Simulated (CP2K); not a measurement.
Input

```
&GLOBAL
  PROJECT ti4ag_workfunction
  RUN_TYPE ENERGY_FORCE
  PRINT_LEVEL LOW
&END GLOBAL
&FORCE_EVAL
  METHOD QS
  &DFT
    BASIS_SET_FILE_NAME BASIS_MOLOPT_UZH
    POTENTIAL_FILE_NAME POTENTIAL_UZH
    &MGRID
      CUTOFF 450
      REL_CUTOFF 60
      NGRIDS 4
    &END MGRID
    &QS
      METHOD GPW
      EPS_DEFAULT 1.0E-10
    &END QS
    &KPOINTS
      SCHEME MONKHORST-PACK 9 9 1
      GAMMA_CENTERED T
      SYMMETRY T
      SYMMETRY_BACKEND SPGLIB
    &END KPOINTS
    &SCF
      SCF_GUESS ATOMIC
      EPS_SCF 1.0E-6
      MAX_SCF 100
      ADDED_MOS 31
      CHOLESKY OFF
      EPS_EIGVAL 1.0E-7
      &DIAGONALIZATION ON
        ALGORITHM STANDARD
      &END DIAGONALIZATION
      &MIXING ON
        METHOD BROYDEN_MIXING
        ALPHA 0.2
        BETA 1.5
        NBUFFER 8
      &END MIXING
      &SMEAR ON
        METHOD FERMI_DIRAC
        ELECTRONIC_TEMPERATURE [K] 580.226
      &END SMEAR
    &END SCF
    &XC
      &XC_FUNCTIONAL
        &GGA_X_PBE
        &END GGA_X_PBE
        &GGA_C_PBE
        &END GGA_C_PBE
      &END XC_FUNCTIONAL
    &END XC
    &PRINT
      &KPOINTS ON
      &END KPOINTS
      &MULLIKEN ON
      &END MULLIKEN
      &MO ON
        ENERGIES T
        OCCUPATION_NUMBERS T
        &EACH
          QS_SCF 0
        &END EACH
        ADD_LAST NUMERIC
      &END MO
      &LOWDIN ON
      &END LOWDIN
      &HIRSHFELD ON
        SHAPE_FUNCTION DENSITY
      &END HIRSHFELD
      &E_DENSITY_CUBE ON
        STRIDE 1
      &END E_DENSITY_CUBE
      &V_HARTREE_CUBE ON
        STRIDE 1
      &END V_HARTREE_CUBE
      &ELF_CUBE ON
        STRIDE 1
      &END ELF_CUBE
    &END PRINT
  &END DFT
  &SUBSYS
    &CELL
      A 2.9453282400 0.0000000000 0.0000000000
      B 0.0000000000 2.9453282400 0.0000000000
      C 0.0000000000 0.0000000000 22.7680615012
      PERIODIC XYZ
    &END CELL
    &COORD
      SCALED
      Ti  0.5000000000 0.5000000000 0.3294088080
      Ti  0.0000000000 0.0000000000 0.4109310593
      Ag  0.5000000000 0.5000000000 0.5000000000
      Ti  0.0000000000 0.0000000000 0.5890689407
      Ti  0.5000000000 0.5000000000 0.6705911920
    &END COORD
    &KIND Ti
      BASIS_SET TZVP-MOLOPT-PBE-GTH-q12
      POTENTIAL GTH-PBE-q12
    &END KIND
    &KIND Ag
      BASIS_SET TZVP-MOLOPT-PBE-GTH-q11
      POTENTIAL GTH-PBE-q11
    &END KIND
    &PRINT
      &ATOMIC_COORDINATES ON
      &END ATOMIC_COORDINATES
      &CELL ON
      &END CELL
      &SYMMETRY ON
      &END SYMMETRY
    &END PRINT
  &END SUBSYS
  &PRINT
    &FORCES ON
    &END FORCES
  &END PRINT
&END FORCE_EVAL
```

Launched as:

```sh
OMP_NUM_THREADS=1 mpirun -n 2 cp2k.psmp -i ti4ag_workfunction.inp -o ti4ag_workfunction.out
```

Not relaxed (largest force 0.5 eV/Å).

These are results of Kohn-Sham DFT of a periodic cell, PBE, GTH-PBE with UZH-TZVP basis (CP2K), not measurements.

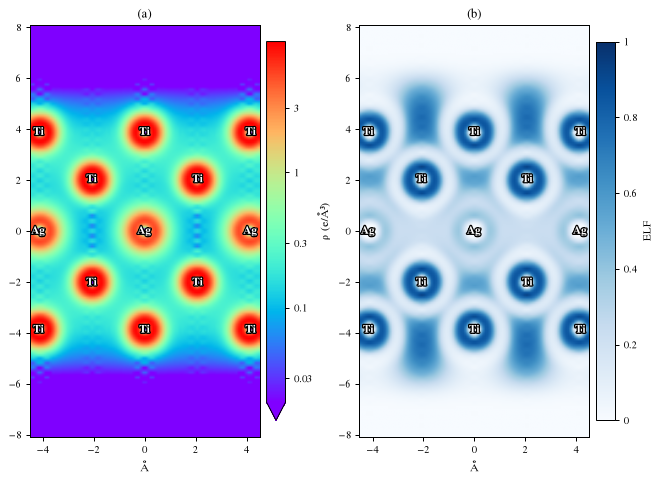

Ti$_{4}$Ag (slab). (a) valence electron density; (b) ELF on the (110) plane of the calculation cell, a cut from vacuum to vacuum.

The density is the valence pseudo-density of a pseudopotential calculation; it isn't the true density close to the nuclei.

> What do the fields say about this system?

The plane passes through Ti and Ag nuclei. Ti–Ti (2.79 Å): ρ is about 0.23 e/Å³ halfway; the ELF is about 0.25 at the midpoint: no localised pair shows between them. Ti–Ag (2.91 Å): the density is about 0.2 e/Å³ at the midpoint; the ELF is about 0.25 at the midpoint: no localised pair shows between them. The density dies away to nearly zero in the vacuum. The features right at Ti lie inside the core regions, where the map follows smoothed inner orbitals and isn't to be read closely.

Run time: the CP2K run behind this took 98 s of wall time on 2 MPI ranks of Arm Neoverse V2. The host was shared with other jobs.
